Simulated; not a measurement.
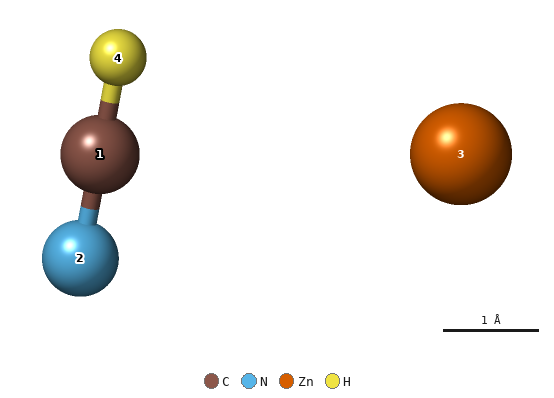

Figure 1. The input geometry (ball-and-stick view, seen at a tilt; atoms are numbered from 1 in the order of the input). Sticks mark near contacts.

## Molecular dynamics, with input and output: CHNZn

The run: molecular dynamics of CHNZn. Method and program: RKS PBE/6-31G*.

The geometry comes from this level: PBE0-D4/def2-TZVP. Figures and captions count atoms from 1; the log counts them from 0 in places.

**Output**
```
Functional definition: PBE
  name "PBE"
  cite "Perdew, Burke & Ernzerhof, Phys. Rev. Lett. 77, 3865 (1996) doi:10.1103/PhysRevLett.77.3865"
  parent pbe
  parameter kappa = 0.804
  parameter beta = 0.06672455060314922
  exchange = pbe_x(kappa = kappa, mu = beta*pi^2/3)
  correlation = pbe_c(beta = beta)
765 factors; their error is unknown
mean field evaluation 1: about -50937.3530 eV, gradient 4.4e1 eV
mean field evaluation 2: about -50920.6516 eV, gradient 9.2e1 eV
mean field evaluation 4: about -50941.4519 eV, gradient 3.1e0 eV
mean field evaluation 8: about -50941.4458 eV, gradient 1.4e-1 eV
mean field evaluation 16: about -50941.4459 eV, gradient 2.3e-5 eV
mean field -50941.44585359 eV, -1872.0636057673 hartree, gradient 2.3e-5 eV, S^2 0.000000; 0 other end points of the search recorded, 0 dependent functions left out
the calculation of the forces begins
reference -50941.44588464 eV, -1872.0636069082 hartree; 22, 22 occupied and 46, 46 virtual orbitals, 765 factors
md step     0: t =     0.00 fs  T =  1125.0 K  F+E_penalty+E_count = -50941.44585359 eV  E_kin = 0.581670 eV  (27 SCF iters)
these checks for a lower state are left out or cut short: starts, cluster_reference, orbital_swaps, neighbouring_geometries, increment
765 factors; their error is unknown
mean field -50941.44518351 eV, -1872.0635811422 hartree, gradient 1.3e-5 eV, S^2 0.000000; 0 other end points of the search recorded, 0 dependent functions left out
[... from here on the field's lines of each further geometry are left out, up to the last ...]
md step     1: t =     1.00 fs  T =  1074.5 K  F+E_penalty+E_count = -50941.44518351 eV  E_kin = 0.555563 eV  (28 SCF iters)
md step     2: t =     2.00 fs  T =  1109.2 K  F+E_penalty+E_count = -50941.43348245 eV  E_kin = 0.573487 eV  (28 SCF iters)
md step     3: t =     3.00 fs  T =  1113.2 K  F+E_penalty+E_count = -50941.42966865 eV  E_kin = 0.575566 eV  (28 SCF iters)
md step     4: t =     4.00 fs  T =   997.0 K  F+E_penalty+E_count = -50941.43440901 eV  E_kin = 0.515510 eV  (28 SCF iters)
md step     5: t =     5.00 fs  T =   825.7 K  F+E_penalty+E_count = -50941.42400540 eV  E_kin = 0.426906 eV  (28 SCF iters)
md step     6: t =     6.00 fs  T =   843.2 K  F+E_penalty+E_count = -50941.39405780 eV  E_kin = 0.435982 eV  (28 SCF iters)
md step     7: t =     7.00 fs  T =   691.6 K  F+E_penalty+E_count = -50941.34959669 eV  E_kin = 0.357583 eV  (28 SCF iters)
md step     8: t =     8.00 fs  T =   638.5 K  F+E_penalty+E_count = -50941.33912532 eV  E_kin = 0.330147 eV  (28 SCF iters)
md step     9: t =     9.00 fs  T =   706.7 K  F+E_penalty+E_count = -50941.36764065 eV  E_kin = 0.365400 eV  (28 SCF iters)
md step    10: t =    10.00 fs  T =   781.1 K  F+E_penalty+E_count = -50941.39310357 eV  E_kin = 0.403884 eV  (28 SCF iters)
md step    11: t =    11.00 fs  T =   793.5 K  F+E_penalty+E_count = -50941.40186533 eV  E_kin = 0.410272 eV  (28 SCF iters)
md step    12: t =    12.00 fs  T =   719.4 K  F+E_penalty+E_count = -50941.39572407 eV  E_kin = 0.371969 eV  (28 SCF iters)
md step    13: t =    13.00 fs  T =   638.4 K  F+E_penalty+E_count = -50941.39792529 eV  E_kin = 0.330090 eV  (28 SCF iters)
md step    14: t =    14.00 fs  T =   679.5 K  F+E_penalty+E_count = -50941.41003811 eV  E_kin = 0.351305 eV  (28 SCF iters)
md step    15: t =    15.00 fs  T =   752.9 K  F+E_penalty+E_count = -50941.41995536 eV  E_kin = 0.389303 eV  (28 SCF iters)
md step    16: t =    16.00 fs  T =   812.5 K  F+E_penalty+E_count = -50941.41829822 eV  E_kin = 0.420100 eV  (28 SCF iters)
md step    17: t =    17.00 fs  T =   792.3 K  F+E_penalty+E_count = -50941.41409553 eV  E_kin = 0.409659 eV  (28 SCF iters)
md step    18: t =    18.00 fs  T =   835.6 K  F+E_penalty+E_count = -50941.43213927 eV  E_kin = 0.432060 eV  (28 SCF iters)
md step    19: t =    19.00 fs  T =   904.6 K  F+E_penalty+E_count = -50941.46681019 eV  E_kin = 0.467732 eV  (26 SCF iters)
the calculation of the forces begins
reference -50941.47114121 eV, -1872.0645350701 hartree; 22, 22 occupied and 46, 46 virtual orbitals, 765 factors
765 factors; their error is unknown
mean field evaluation 192: about -50941.4711 eV, gradient 2.0e-5 eV
mean field -50941.47111000 eV, -1872.0645339233 hartree, gradient 1.5e-5 eV, S^2 0.000000; 1 other end points of the search recorded, 0 dependent functions left out
the calculation of the forces begins
reference -50941.47114121 eV, -1872.0645350701 hartree; 22, 22 occupied and 46, 46 virtual orbitals, 765 factors
md step    20: t =    20.00 fs  T =  1010.8 K  F+E_penalty+E_count = -50941.47111000 eV  E_kin = 0.522616 eV  (26 SCF iters)
```

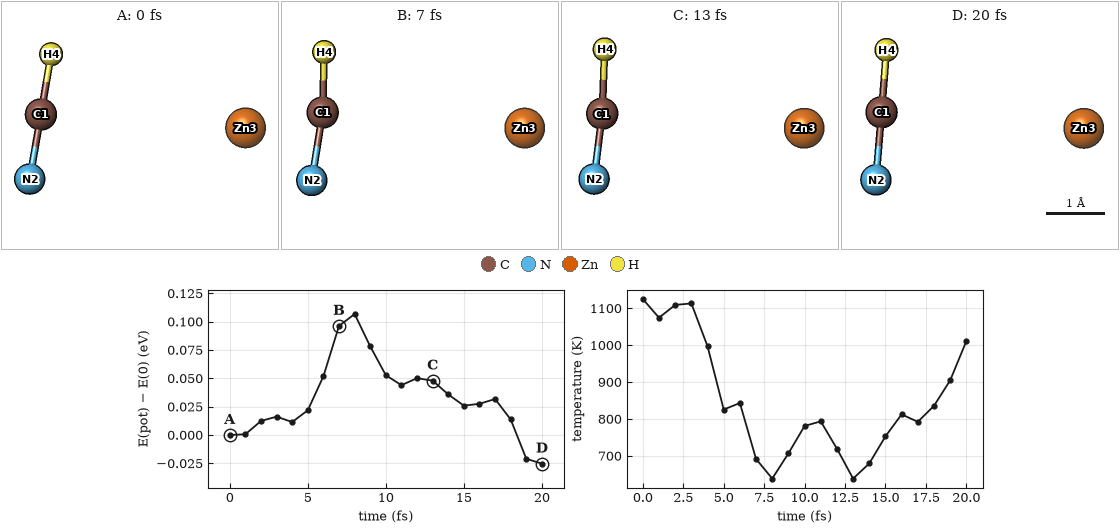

Figure 2. Frames of the molecular dynamics (ball-and-stick, seen at a tilt) above the curves, on which the letters mark them. The trajectory kept here has 21 frames over 20 fs. The temperature starts at 1125 K, ranges from 638 to 1125 K and averages 793 K over the second half. The potential energy ends 0.025 eV below its first value. After an unweighted best fit of the last frame on the first, the root-mean-square displacement is 0.08 Å.

```
Total energy: -50941.47114121 eV, -1872.0645350701 hartree
Atom 0 at    -0.345044     0.766890    -0.368432 Å, force    -0.996348    -0.670740    -0.242253 eV/Å
Atom 1 at    -1.282467     0.109672    -0.667533 Å, force     1.240155     0.850116     0.364758 eV/Å
Atom 2 at     1.455215    -2.249362     1.110877 Å, force    -0.006582     0.005870    -0.004520 eV/Å
Atom 3 at     0.499550     1.389133    -0.077353 Å, force    -0.237225    -0.185246    -0.117986 eV/Å
Dipole moment:     0.393122     0.326442     0.121140 e Å
```

**Trajectory as extended XYZ (Å, eV, eV/Å), 21 frames, from step=0 to step=20**
```
4
Properties=species:S:1:pos:R:3:forces:R:3 step=0 time_fs=0.0 energy=-50941.44585 temperature=1125.0
C    -0.4726    0.7382   -0.3494    2.2918   1.1634   0.2480
N    -1.4841    0.2103   -0.4546   -2.6159  -1.3625  -0.2730
Zn    1.5432   -2.2427    1.0364   -0.0080   0.0034  -0.0030
H     0.4691    1.2339   -0.2527    0.3321   0.1956   0.0280
4
Properties=species:S:1:pos:R:3:forces:R:3 step=1 time_fs=1.0 energy=-50941.44518 temperature=1074.5
C    -0.4626    0.7368   -0.3499    2.9791   1.6671   0.4316
N    -1.4721    0.2064   -0.4682   -2.5433  -1.3887  -0.3297
Zn    1.5387   -2.2421    1.0392   -0.0087   0.0043  -0.0038
H     0.4787    1.2761   -0.2188   -0.4271  -0.2827  -0.0981
4
Properties=species:S:1:pos:R:3:forces:R:3 step=2 time_fs=2.0 energy=-50941.43348 temperature=1109.2
C    -0.4509    0.7372   -0.3496    2.9401   1.8505   0.5453
N    -1.4628    0.2019   -0.4820   -1.8546  -1.0879  -0.2954
Zn    1.5344   -2.2413    1.0423   -0.0096   0.0058  -0.0047
H     0.4881    1.3232   -0.1891   -1.0760  -0.7684  -0.2451
4
Properties=species:S:1:pos:R:3:forces:R:3 step=3 time_fs=3.0 energy=-50941.42967 temperature=1113.2
C    -0.4362    0.7386   -0.3499    1.9009   1.5070   0.4985
N    -1.4549    0.1965   -0.4957   -0.6591  -0.5123  -0.1645
Zn    1.5297   -2.2403    1.0450   -0.0106   0.0082  -0.0060
H     0.4831    1.3665   -0.1655   -1.2312  -1.0029  -0.3280
4
Properties=species:S:1:pos:R:3:forces:R:3 step=4 time_fs=4.0 energy=-50941.43441 temperature=997.0
C    -0.4196    0.7392   -0.3507    0.1519   0.7134   0.2930
N    -1.4490    0.1905   -0.5096    0.7925   0.2079   0.0348
Zn    1.5251   -2.2392    1.0472   -0.0118   0.0114  -0.0075
H     0.4624    1.3983   -0.1464   -0.9326  -0.9327  -0.3202
4
Properties=species:S:1:pos:R:3:forces:R:3 step=5 time_fs=5.0 energy=-50941.42401 temperature=825.7
C    -0.4038    0.7398   -0.3517   -1.6233  -0.2048   0.0024
N    -1.4432    0.1852   -0.5233    2.0413   0.8291   0.2367
Zn    1.5212   -2.2387    1.0493   -0.0128   0.0147  -0.0090
H     0.4352    1.4197   -0.1337   -0.4052  -0.6389  -0.2301
4
Properties=species:S:1:pos:R:3:forces:R:3 step=6 time_fs=6.0 energy=-50941.39406 temperature=843.2
C    -0.3901    0.7407   -0.3522   -3.2396  -1.1847  -0.3357
N    -1.4355    0.1798   -0.5364    2.9198   1.2653   0.3997
Zn    1.5178   -2.2385    1.0513   -0.0135   0.0176  -0.0102
H     0.4015    1.4329   -0.1219    0.3333  -0.0981  -0.0539
4
Properties=species:S:1:pos:R:3:forces:R:3 step=7 time_fs=7.0 energy=-50941.34960 temperature=691.6
C    -0.3786    0.7410   -0.3525   -4.3712  -1.9570  -0.6255
N    -1.4261    0.1745   -0.5482    3.4443   1.5230   0.5123
Zn    1.5139   -2.2381    1.0531   -0.0139   0.0200  -0.0112
H     0.3712    1.4456   -0.1094    0.9408   0.4140   0.1244
4
Properties=species:S:1:pos:R:3:forces:R:3 step=8 time_fs=8.0 energy=-50941.33912 temperature=638.5
C    -0.3708    0.7407   -0.3542   -4.3905  -1.9457  -0.6453
N    -1.4154    0.1711   -0.5588    3.4644   1.5195   0.5307
Zn    1.5094   -2.2376    1.0551   -0.0142   0.0213  -0.0119
H     0.3574    1.4627   -0.0946    0.9403   0.4049   0.1264
4
Properties=species:S:1:pos:R:3:forces:R:3 step=9 time_fs=9.0 energy=-50941.36764 temperature=706.7
C    -0.3677    0.7404   -0.3573   -3.2898  -1.0956  -0.3351
N    -1.4028    0.1700   -0.5681    2.8875   1.2012   0.4206
Zn    1.5045   -2.2377    1.0579   -0.0140   0.0210  -0.0119
H     0.3584    1.4841   -0.0754    0.4163  -0.1266  -0.0736
4
Properties=species:S:1:pos:R:3:forces:R:3 step=10 time_fs=10.0 energy=-50941.39310 temperature=781.1
C    -0.3676    0.7407   -0.3606   -1.7834  -0.0423   0.0892
N    -1.3877    0.1688   -0.5763    1.8989   0.6700   0.2171
Zn    1.4991   -2.2379    1.0611   -0.0134   0.0194  -0.0114
H     0.3679    1.4972   -0.0574   -0.1021  -0.6471  -0.2949
4
Properties=species:S:1:pos:R:3:forces:R:3 step=11 time_fs=11.0 energy=-50941.40186 temperature=793.5
C    -0.3690    0.7408   -0.3623   -0.1572   0.9977   0.5132
N    -1.3715    0.1672   -0.5845    0.6895   0.0113  -0.0357
Zn    1.4936   -2.2382    1.0646   -0.0127   0.0172  -0.0106
H     0.3841    1.5002   -0.0462   -0.5196  -1.0263  -0.4669
4
Properties=species:S:1:pos:R:3:forces:R:3 step=12 time_fs=12.0 energy=-50941.39572 temperature=719.4
C    -0.3705    0.7421   -0.3630    1.3299   1.8784   0.8827
N    -1.3554    0.1659   -0.5928   -0.5191  -0.6640  -0.3052
Zn    1.4889   -2.2393    1.0685   -0.0120   0.0149  -0.0097
H     0.4016    1.4959   -0.0400   -0.7989  -1.2293  -0.5678
4
Properties=species:S:1:pos:R:3:forces:R:3 step=13 time_fs=13.0 energy=-50941.39792 temperature=638.4
C    -0.3709    0.7451   -0.3641    2.2982   2.3527   1.0996
N    -1.3402    0.1643   -0.6001   -1.5079  -1.2340  -0.5460
Zn    1.4846   -2.2402    1.0726   -0.0111   0.0127  -0.0088
H     0.4113    1.4818   -0.0392   -0.7792  -1.1314  -0.5448
4
Properties=species:S:1:pos:R:3:forces:R:3 step=14 time_fs=14.0 energy=-50941.41004 temperature=679.5
C    -0.3704    0.7480   -0.3659    2.7010   2.4313   1.1379
N    -1.3269    0.1618   -0.6075   -2.2165  -1.6577  -0.7292
Zn    1.4801   -2.2405    1.0769   -0.0102   0.0110  -0.0080
H     0.4127    1.4612   -0.0460   -0.4743  -0.7845  -0.4007
4
Properties=species:S:1:pos:R:3:forces:R:3 step=15 time_fs=15.0 energy=-50941.41995 temperature=752.9
C    -0.3693    0.7502   -0.3685    2.4420   2.0677   0.9692
N    -1.3158    0.1577   -0.6172   -2.5692  -1.8800  -0.8285
Zn    1.4752   -2.2406    1.0816   -0.0096   0.0100  -0.0073
H     0.4049    1.4379   -0.0596    0.1368  -0.1976  -0.1334
4
Properties=species:S:1:pos:R:3:forces:R:3 step=16 time_fs=16.0 energy=-50941.41830 temperature=812.5
C    -0.3663    0.7533   -0.3701    1.3378   1.1356   0.5575
N    -1.3068    0.1512   -0.6273   -2.2972  -1.7053  -0.7621
Zn    1.4706   -2.2415    1.0871   -0.0089   0.0092  -0.0068
H     0.3970    1.4128   -0.0728    0.9683   0.5604   0.2114
4
Properties=species:S:1:pos:R:3:forces:R:3 step=17 time_fs=17.0 energy=-50941.41410 temperature=792.3
C    -0.3611    0.7579   -0.3702   -0.0433   0.0781   0.0900
N    -1.2991    0.1429   -0.6370   -1.5189  -1.1824  -0.5421
Zn    1.4663   -2.2431    1.0934   -0.0083   0.0085  -0.0062
H     0.4003    1.3947   -0.0817    1.5704   1.0957   0.4584
4
Properties=species:S:1:pos:R:3:forces:R:3 step=18 time_fs=18.0 energy=-50941.43214 temperature=835.6
C    -0.3552    0.7623   -0.3697   -0.9675  -0.5909  -0.2085
N    -1.2923    0.1334   -0.6469   -0.5870  -0.5267  -0.2576
Zn    1.4622   -2.2451    1.0993   -0.0077   0.0078  -0.0057
H     0.4185    1.3859   -0.0851    1.5622   1.1098   0.4718
4
Properties=species:S:1:pos:R:3:forces:R:3 step=19 time_fs=19.0 energy=-50941.46681 temperature=904.6
C    -0.3497    0.7653   -0.3693   -1.2400  -0.7873  -0.2905
N    -1.2868    0.1221   -0.6573    0.3652   0.1762   0.0511
Zn    1.4586   -2.2473    1.1051   -0.0071   0.0068  -0.0051
H     0.4521    1.3835   -0.0807    0.8819   0.6042   0.2445
4
Properties=species:S:1:pos:R:3:forces:R:3 step=20 time_fs=20.0 energy=-50941.47111 temperature=1010.8
C    -0.3450    0.7669   -0.3684   -0.9963  -0.6707  -0.2423
N    -1.2825    0.1097   -0.6675    1.2402   0.8501   0.3648
Zn    1.4552   -2.2494    1.1109   -0.0066   0.0059  -0.0045
H     0.4995    1.3891   -0.0774   -0.2372  -0.1852  -0.1180
```

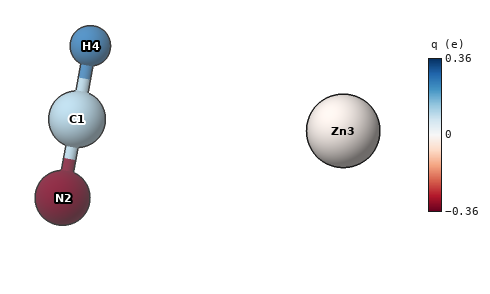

Figure 3. Mulliken charges, as the colour of each atom (ball-and-stick view, seen on its broad side; atoms are numbered from 1 in the order of the input). By element: C +0.11, N −0.35, Zn −0.02 and H +0.26 e.

This output came from the following input.

**Input**
```yaml
crystal:
  periodic: [false, false, false]
  atoms:
    - {symbol: C, position_ang: [-0.472614, 0.738165, -0.349374]}
    - {symbol: N, position_ang: [-1.484139, 0.210277, -0.454619]}
    - {symbol: Zn, position_ang: [1.543163, -2.242677, 1.036350]}
    - {symbol: H, position_ang: [0.469089, 1.233937, -0.252657]}
basis:
  gaussian: {orbitals: "6-31G*"}
hamiltonian: {xc: {name: PBE}}
md: {timestep: 1 fs, n_steps: 20, ensemble: nvt_langevin, temperature: 1500, initial_velocities: maxwell_boltzmann, friction: 0.01, seed: 316}
```

Run as:
```bash
dft run in.yaml --threads 2 --pin off --events-out ev --progress --plain --max-ram 4352MiB
```

**Summary**

```json
{"quantity": "outcome", "value": "finished"}
{"quantity": "mean temperature over the second half", "value": "793 K"}
{"quantity": "trajectory", "value": "20 steps, 20 fs"}
{"quantity": "ensemble", "value": "nvt_langevin"}
{"quantity": "temperature in the input", "value": "1500 K"}
{"quantity": "time step", "value": "1 fs"}
{"quantity": "potential energy (last step)", "value": "−50941.4711 eV"}
{"quantity": "SCF solution under orbital rotations (last step)", "value": "stable"}
{"quantity": "largest force (length of the vector) (last step)", "value": "1.547 eV/Å"}
{"quantity": "dipole moment (last step)", "value": "2.52 D"}
{"quantity": "hardware", "value": "2 threads of Arm Neoverse V2, 23 GiB of memory available, shared host"}
{"quantity": "wall time", "value": "14 s (CPU time 26 s)"}
{"quantity": "peak memory", "value": "0.11 GiB"}
```

So short a trajectory is not equilibrated. The logged temperature at the start can lie below the typed one, since it is counted over all degrees of freedom. The temperature stays far from the 1500 K of the thermostat over the second half: the run isn't equilibrated.
